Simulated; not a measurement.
**C₃H₆N₂: a spread of methods and bases**

Aim: run C₃H₆N₂ under a spread of inputs, and see what each costs and gives.

Method: the settings change from run to run; program: unnamed code, Gaussian basis.

### Step 1. The molecule

An earlier PBE0-D4 in a triple-zeta def2 set relaxation fixed the geometry.

11 atoms, charge 0, spin multiplicity 1.

Atoms are counted from 1 here; the program's logs count them from 0.

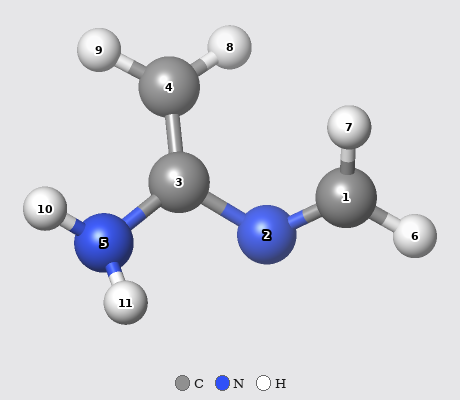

The geometry (carbon grey, nitrogen blue, hydrogen white); atoms are numbered from 1 in the order of the file.

As a file:

```mol
C3H6N2
  3D, bonds by distance, orders not assigned

 11 10  0  0  0  0  0  0  0  0999 V2000
   -1.4412    0.9576    0.6555 C   0  0
   -0.7075    0.8409   -0.3641 N   0  0
    0.3042   -0.1307   -0.3565 C   0  0
    0.0887   -1.4033    0.0093 C   0  0
    1.4843    0.3558   -0.8821 N   0  0
   -2.2582    1.6774    0.6360 H   0  0
   -1.2962    0.3617    1.5636 H   0  0
   -0.9007   -1.7292    0.2929 H   0  0
    0.8703   -2.1483   -0.0640 H   0  0
    2.3068   -0.1878   -0.6846 H   0  0
    1.6149    1.3490   -0.7852 H   0  0
  1  2  8  0
  2  3  8  0
  3  4  8  0
  3  5  8  0
  1  6  8  0
  1  7  8  0
  4  8  8  0
  4  9  8  0
  5 10  8  0
  5 11  8  0
M  END
```

### Step 2. r2SCAN0/def2-TZVPD

This run has atoms shaken by 0.03 Å, D4 dispersion, high accuracy.

The input, in.yaml:

```yaml
crystal:
  periodic: [false, false, false]
  atoms:
    - {symbol: C, position_ang: [-1.438712, 0.934734, 0.600137]}
    - {symbol: N, position_ang: [-0.741196, 0.834544, -0.387038]}
    - {symbol: C, position_ang: [0.266427, -0.066745, -0.411436]}
    - {symbol: C, position_ang: [0.097615, -1.432528, 0.039663]}
    - {symbol: N, position_ang: [1.475110, 0.346864, -0.902999]}
    - {symbol: H, position_ang: [-2.275106, 1.661403, 0.615865]}
    - {symbol: H, position_ang: [-1.340692, 0.431738, 1.558218]}
    - {symbol: H, position_ang: [-0.956159, -1.712219, 0.278792]}
    - {symbol: H, position_ang: [0.863138, -2.115468, -0.063906]}
    - {symbol: H, position_ang: [2.331694, -0.154373, -0.720895]}
    - {symbol: H, position_ang: [1.596673, 1.321593, -0.789908]}
basis:
  gaussian: {orbitals: def2-TZVPD}
hamiltonian: {xc: {name: r2SCAN0}, dispersion: d4}
accuracy: high
output: {forces: true}
```

Started as:

```bash
dft run in.yaml --threads 4 --pin off --events-out ev --progress --plain --max-ram 10444MiB
```

The log of the run, cut to the lines that bear on the results:

```text
Functional definition: r2SCAN0
  name "r2SCAN0"
  cite "Bursch, Neugebauer, Ehlert & Grimme, J. Chem. Phys. 156, 134105 (2022) doi:10.1063/5.0086040"
  cite "Furness, Kaplan, Ning, Perdew & Sun, J. Phys. Chem. Lett. 11, 8208 (2020) doi:10.1021/acs.jpclett.0c02405"
  cite "Furness, Kaplan, Ning, Perdew & Sun, J. Phys. Chem. Lett. 11, 9248 (2020) doi:10.1021/acs.jpclett.0c03077"
  parent r2scan
[...]
4016 factors; integrals over basis functions are off by at most 3.8e-9 eV
[...]
mean field -6184.82089527 eV, -227.2879756791 hartree, gradient 1.2e-8 eV, S^2 0.000000; 0 other end points of the search recorded, 0 dependent functions left out
[...]
reference -6184.82089614 eV, -227.2879757110 hartree; 19, 19 occupied and 220, 220 virtual orbitals, 4016 factors
Total energy: -6184.88004426 eV, -227.2901493642 hartree
Atom 0 at    -1.438712     0.934734     0.600137 Å, force    -3.282557     1.626771     3.145440 eV/Å
Atom 1 at    -0.741196     0.834544    -0.387038 Å, force     1.677012     0.369852    -2.848434 eV/Å
Atom 2 at     0.266427    -0.066745    -0.411436 Å, force     1.214551    -6.210602     1.783947 eV/Å
Atom 3 at     0.097615    -1.432528     0.039663 Å, force    -2.703912     5.269069    -0.980150 eV/Å
Atom 4 at     1.475110     0.346864    -0.902999 Å, force    -0.051749     0.607649    -0.272594 eV/Å
Atom 5 at    -2.275106     1.661403     0.615865 Å, force     0.388318    -0.418650    -0.339464 eV/Å
Atom 6 at    -1.340692     0.431738     1.558218 Å, force     0.541235    -0.491904    -0.056551 eV/Å
Atom 7 at    -0.956159    -1.712219     0.278792 Å, force     1.375492    -0.018079    -0.233563 eV/Å
Atom 8 at     0.863138    -2.115468    -0.063906 Å, force     1.284296    -1.321626    -0.141732 eV/Å
Atom 9 at     2.331694    -0.154373    -0.720895 Å, force    -0.712807    -0.256527     0.113571 eV/Å
Atom 10 at     1.596673     1.321593    -0.789908 Å, force     0.270122     0.844047    -0.170470 eV/Å
Dipole moment:     0.197123     0.207669     0.316995 e Å
```

Run time: 18 s. Hardware: 4 threads of AMD EPYC 7B13, shared host; peak memory 1.7 GiB.

Largest force 6.575 eV/Å, dipole 2.05 D.

### Step 3. HSE06/cc-pVTZ

Set apart from the defaults: a grid of angular degree 47.

The input, in.yaml:

```yaml
crystal:
  periodic: [false, false, false]
  atoms:
    - {symbol: C, position_ang: [-1.441186, 0.957599, 0.655475]}
    - {symbol: N, position_ang: [-0.707549, 0.840929, -0.364080]}
    - {symbol: C, position_ang: [0.304188, -0.130734, -0.356501]}
    - {symbol: C, position_ang: [0.088738, -1.403326, 0.009279]}
    - {symbol: N, position_ang: [1.484250, 0.355781, -0.882105]}
    - {symbol: H, position_ang: [-2.258183, 1.677423, 0.635971]}
    - {symbol: H, position_ang: [-1.296157, 0.361715, 1.563643]}
    - {symbol: H, position_ang: [-0.900698, -1.729157, 0.292886]}
    - {symbol: H, position_ang: [0.870345, -2.148282, -0.064003]}
    - {symbol: H, position_ang: [2.306781, -0.187847, -0.684591]}
    - {symbol: H, position_ang: [1.614873, 1.348998, -0.785175]}
basis:
  gaussian: {orbitals: cc-pVTZ, final_grid: {core_spheres: 20, valence_spheres: 16, degree: 47}}
hamiltonian: {xc: {name: HSE06}}
```

Same command.

The log of the run, cut to the lines that bear on the results:

```text
Functional definition: HSE06
  name "HSE06"
  cite "Heyd, Scuseria & Ernzerhof, J. Chem. Phys. 118, 8207 (2003) doi:10.1063/1.1564060"
  cite "Krukau, Vydrov, Izmaylov & Scuseria, J. Chem. Phys. 125, 224106 (2006) doi:10.1063/1.2404663"
  cite "Heyd & Scuseria, J. Chem. Phys. 120, 7274 (2004) doi:10.1063/1.1668634"
  cite "Ernzerhof & Perdew, J. Chem. Phys. 109, 3313 (1998) doi:10.1063/1.476928"
  cite "Perdew, Burke & Ernzerhof, Phys. Rev. Lett. 77, 3865 (1996) doi:10.1103/PhysRevLett.77.3865"
  parent pbe
[...]
  # The whole range is PBE's own exchange, as in plane waves. The composition of these papers is wPBEh.
[...]
1235 factors; their error is unknown
114 factors; integrals over basis functions are off by at most 2.8e-7 eV
[...]
mean field -6181.98597898 eV, -227.1837944268 hartree, gradient 1.7e-5 eV, S^2 0.000000; 0 other end points of the search recorded, 0 dependent functions left out
reference -6181.98601654 eV, -227.1837958071 hartree; 19, 19 occupied and 215, 215 virtual orbitals, 1235 factors
Total energy: -6181.98601654 eV, -227.1837958071 hartree
```

Run time: 2.5 s. Hardware: 4 threads of AMD EPYC 7B13, shared host; peak memory 0.52 GiB.

### Step 4. PBE/aug-pcseg-2

This run has atoms shaken by 0.03 Å.

The input, in.yaml:

```yaml
crystal:
  periodic: [false, false, false]
  atoms:
    - {symbol: C, position_ang: [-1.419012, 0.979891, 0.697545]}
    - {symbol: N, position_ang: [-0.716609, 0.819767, -0.393111]}
    - {symbol: C, position_ang: [0.301621, -0.088286, -0.359240]}
    - {symbol: C, position_ang: [0.058668, -1.412985, 0.026008]}
    - {symbol: N, position_ang: [1.430857, 0.262363, -0.850092]}
    - {symbol: H, position_ang: [-2.206901, 1.659316, 0.599697]}
    - {symbol: H, position_ang: [-1.284117, 0.337576, 1.534345]}
    - {symbol: H, position_ang: [-0.886612, -1.680121, 0.328601]}
    - {symbol: H, position_ang: [0.861685, -2.091821, -0.087802]}
    - {symbol: H, position_ang: [2.290936, -0.194053, -0.677648]}
    - {symbol: H, position_ang: [1.594424, 1.358624, -0.809546]}
basis:
  gaussian: {orbitals: aug-pcseg-2}
hamiltonian: {xc: {name: PBE}}
output: {forces: true}
```

Launched as before.

The log of the run, cut to the lines that bear on the results:

```text
Functional definition: PBE
  name "PBE"
  cite "Perdew, Burke & Ernzerhof, Phys. Rev. Lett. 77, 3865 (1996) doi:10.1103/PhysRevLett.77.3865"
  parent pbe
[...]
1342 factors; their error is unknown
[...]
mean field -6181.46792137 eV, -227.1647561610 hartree, gradient 2.1e-5 eV, S^2 0.000000; 0 other end points of the search recorded, 0 dependent functions left out
[...]
reference -6181.46799548 eV, -227.1647588844 hartree; 19, 19 occupied and 349, 349 virtual orbitals, 1342 factors
Total energy: -6181.46799548 eV, -227.1647588844 hartree
Atom 0 at    -1.419012     0.979891     0.697545 Å, force     1.476664    -0.759668    -2.763477 eV/Å
Atom 1 at    -0.716609     0.819767    -0.393111 Å, force    -1.109190     1.596861     1.388831 eV/Å
Atom 2 at     0.301621    -0.088286    -0.359240 Å, force    -3.629803    -5.110530     2.257227 eV/Å
Atom 3 at     0.058668    -1.412985     0.026008 Å, force     1.476118     2.842497    -0.739524 eV/Å
Atom 4 at     1.430857     0.262363    -0.850092 Å, force     4.164054     6.406821    -2.185945 eV/Å
Atom 5 at    -2.206901     1.659316     0.599697 Å, force    -1.489841     1.112099     0.261145 eV/Å
Atom 6 at    -1.284117     0.337576     1.534345 Å, force     0.258484    -0.430137     1.225253 eV/Å
Atom 7 at    -0.886612    -1.680121     0.328601 Å, force    -2.045150    -0.875473     0.597808 eV/Å
Atom 8 at     0.861685    -2.091821    -0.087802 Å, force     0.612063    -1.024054    -0.000194 eV/Å
Atom 9 at     2.290936    -0.194053    -0.677648 Å, force     0.647848    -1.013975     0.300122 eV/Å
Atom 10 at     1.594424     1.358624    -0.809546 Å, force    -0.361246    -2.744439    -0.341246 eV/Å
Dipole moment:     0.276768     0.197023     0.272107 e Å
```

Wall time 4 s (4 threads of AMD EPYC 7B13, shared host); peak memory 0.57 GiB.

Largest force 7.948 eV/Å, dipole 2.09 D.

### Step 5. wB97X/def2-mTZVPP

Set apart from the defaults: atoms shaken by 0.03 Å, a point charge of 1.00 e beside it, high accuracy.

The input, in.yaml:

```yaml
crystal:
  periodic: [false, false, false]
  atoms:
    - {symbol: C, position_ang: [-1.416709, 0.958656, 0.630951]}
    - {symbol: N, position_ang: [-0.688136, 0.836633, -0.373017]}
    - {symbol: C, position_ang: [0.270334, -0.089546, -0.339262]}
    - {symbol: C, position_ang: [0.156131, -1.411384, -0.020554]}
    - {symbol: N, position_ang: [1.479123, 0.350203, -0.859176]}
    - {symbol: H, position_ang: [-2.275266, 1.668320, 0.651303]}
    - {symbol: H, position_ang: [-1.296875, 0.350877, 1.532988]}
    - {symbol: H, position_ang: [-0.881165, -1.723610, 0.308309]}
    - {symbol: H, position_ang: [0.883882, -2.138801, -0.086999]}
    - {symbol: H, position_ang: [2.321658, -0.137684, -0.702690]}
    - {symbol: H, position_ang: [1.644615, 1.375518, -0.769105]}
basis:
  gaussian: {orbitals: def2-mTZVPP, point_charges: [{charge: 1.00, position_ang: [6.160, -0.863, 0.354]}]}
hamiltonian: {xc: {name: wB97X}}
accuracy: high
output: {forces: true}
```

Same command.

The log of the run, cut to the lines that bear on the results:

```text
Functional definition: wB97X
  name "wB97X"
  cite "Chai & Head-Gordon, J. Chem. Phys. 128, 084106 (2008) doi:10.1063/1.2834918"
  cite "Becke, J. Chem. Phys. 107, 8554 (1997) doi:10.1063/1.475007"
[...]
  # The coefficients of nought are those of the uniform gas.
[...]
      + exact_x_lr(omega)
[...]
      + integral(e_c_pw_opposite_spin*poly(b97_u_opposite, 1, cos1, cos2, cos3, cos4))
2921 factors; integrals over basis functions are off by at most 1.9e-8 eV
423 factors; integrals over basis functions are off by at most 2.1e-9 eV
[...]
mean field -6187.31934364 eV, -227.3797919630 hartree, gradient 5.4e-8 eV, S^2 0.000000; 0 other end points of the search recorded, 0 dependent functions left out
[...]
reference -6187.31934086 eV, -227.3797918609 hartree; 19, 19 occupied and 116, 116 virtual orbitals, 2921 factors
Total energy: -6187.31934086 eV, -227.3797918609 hartree
[...]
Atom 1 at    -0.688136     0.836633    -0.373017 Å, force    -1.328581     1.593430    -0.514849 eV/Å
Atom 2 at     0.270334    -0.089546    -0.339262 Å, force     3.236580    -4.221730    -0.229547 eV/Å
Atom 3 at     0.156131    -1.411384    -0.020554 Å, force    -4.186781     2.483919     0.899724 eV/Å
Atom 4 at     1.479123     0.350203    -0.859176 Å, force     0.223076     3.262023    -0.504489 eV/Å
Atom 5 at    -2.275266     1.668320     0.651303 Å, force     0.727478    -0.392078    -0.268354 eV/Å
Atom 6 at    -1.296875     0.350877     1.532988 Å, force     0.181649    -0.026031     0.039471 eV/Å
Atom 7 at    -0.881165    -1.723610     0.308309 Å, force     1.455392     0.086899    -0.489993 eV/Å
Atom 8 at     0.883882    -2.138801    -0.086999 Å, force     1.622321    -1.203419    -0.264045 eV/Å
Atom 9 at     2.321658    -0.137684    -0.702690 Å, force     0.344384    -0.920983     0.357780 eV/Å
Atom 10 at     1.644615     1.375518    -0.769105 Å, force    -0.428080    -1.308574    -0.232552 eV/Å
Dipole moment:    -0.099076     0.214009     0.400213 e Å
```

Wall time 11 s (4 threads of AMD EPYC 7B13, shared host); peak memory 0.84 GiB.

Largest force 5.325 eV/Å, dipole 2.23 D.

[end of part 1 of 2]
